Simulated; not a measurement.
# V_H in MgH₂: formation energy and charge states

An H vacancy (V_H) in MgH₂ (P4₂/mnm), in a supercell of 72 atoms. The total energies were computed with PBEsol. Formation energies are given under Mg-rich conditions. Each straight piece belongs to one charge state, whose charge is the slope; dots mark the transition levels.

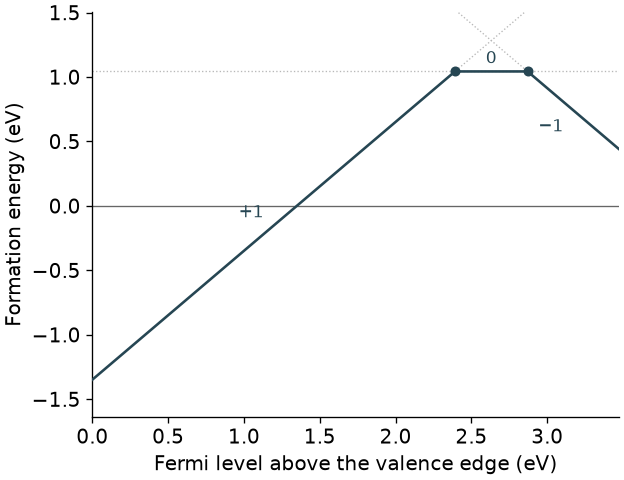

## Questions

1. Which charge state is the lowest with the Fermi level 1.4 eV above the valence edge, and what does the defect cost there?
2. Where is the level ε(0/−1)?
3. Does it act as a donor or an acceptor when the Fermi level is in the middle of the gap?

## Answers

1. +1, at 0.05 eV.
2. 2.87 eV above the valence edge, which is 0.60 eV below the conduction edge.
3. As a donor: it is positively charged.

Where a line runs below zero the crystal would take up the defect until the Fermi level has moved. Charge states from +1 to −1 were run. Charged states carry corrections for the periodic images and the potential's zero, of up to 0.21 eV. PBEsol gives a gap of 3.47 eV, probably less than the measured one, and it can misplace deep levels by an eV or more. Each limit is set by that element alone; where another compound of these elements is stable, the true range is narrower.

Measured cost of this study's runs, whether or not they are used above, all on 4 threads of Arm Neoverse V1, shared host:

| run | level | formula | atoms | charge | k-mesh | cutoff | runs | wall time |
| --- | --- | --- | --- | --- | --- | --- | --- | --- |
| relaxation of atoms | PBEsol | Mg24H47 | 71 | -1 | 1×1×1 | 420 eV | 1 | 29 s |
| relaxation of atoms | PBEsol, spin-polarised | Mg24H47 | 71 | 0 | 1×1×1 | 420 eV | 1 | 46 s |
| relaxation of atoms | PBEsol | Mg24H47 | 71 | +1 | 1×1×1 | 420 eV | 1 | 24 s |
| relaxation of atoms | PBEsol | MgH2 | 18 | 0 | 2×2×1 | 420 eV | 1 | 1.3 s |
| SCF and bands | PBEsol | MgH2 | 6 | 0 | 6×6×9 | 420 eV | 2 | 3.1 s each |
| SCF, from a saved state | PBEsol | Mg24H47 | 71 | -1 | 2×2×2 | 420 eV | 1 | 52 s |
| SCF, from a saved state | PBEsol, spin-polarised | Mg24H47 | 71 | 0 | 2×2×2 | 420 eV | 2 | 84 to 90 s each |
| SCF and fields at the nuclei, from a saved state | PBEsol, spin-polarised | Mg24H47 | 71 | 0 | 2×2×2 | 420 eV | 1 | 2 min |
| SCF, from a saved state | PBEsol | Mg24H47 | 71 | +1 | 2×2×2 | 420 eV | 1 | 54 s |
| SCF | PBEsol | MgH2 | 18 | 0 | 4×4×2 | 420 eV | 1 | 0.81 s |
| place-levels (post-processing) | PBEsol | Mg24H47 | 71 | 0 | – | – | 1 | 0.37 s |

Each time is that of one step. Some steps read the files of earlier runs, which need not all be listed here.
